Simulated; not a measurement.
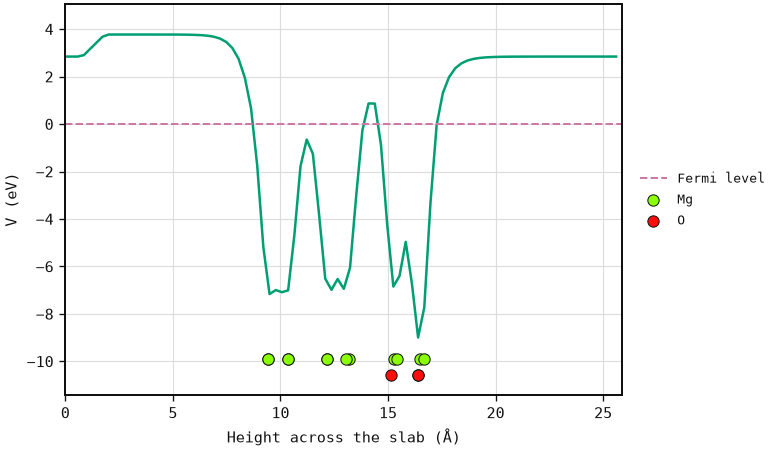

Plane-averaged electrostatic potential energy of an electron across the slab; circles at the bottom mark the heights of the atoms (positions after relaxation).

The material is a (100) slab cut from Mg (P6_3/mmc), of composition Mg4O (not the bulk's), ended by Mg planes, 15 atoms in the cell.

Level of theory: DFT PBE+D3(BJ), scalar-relativistic, plane waves, PAW, no spin polarisation, 3×4×1 k mesh, 420 eV cutoff.

**What is the work function?**

The work function is 2.82 eV at the right face and 3.75 eV at the left.

**Do the two faces differ, and what does that say about the slab's dipole?**

The vacuum level is 0.93 eV higher at the left than at the right, so the slab carries a dipole along its normal; the ramp in the vacuum, at or near the edge of the plot, is the dipole correction that keeps each side flat.

The PBE+D3(BJ) relaxation behind this (15 atoms in its input) took 13 min (wall time) on 4 threads of Arm Neoverse V1, with a peak memory of 1.7 GiB. The host was shared, and the program was a development build.
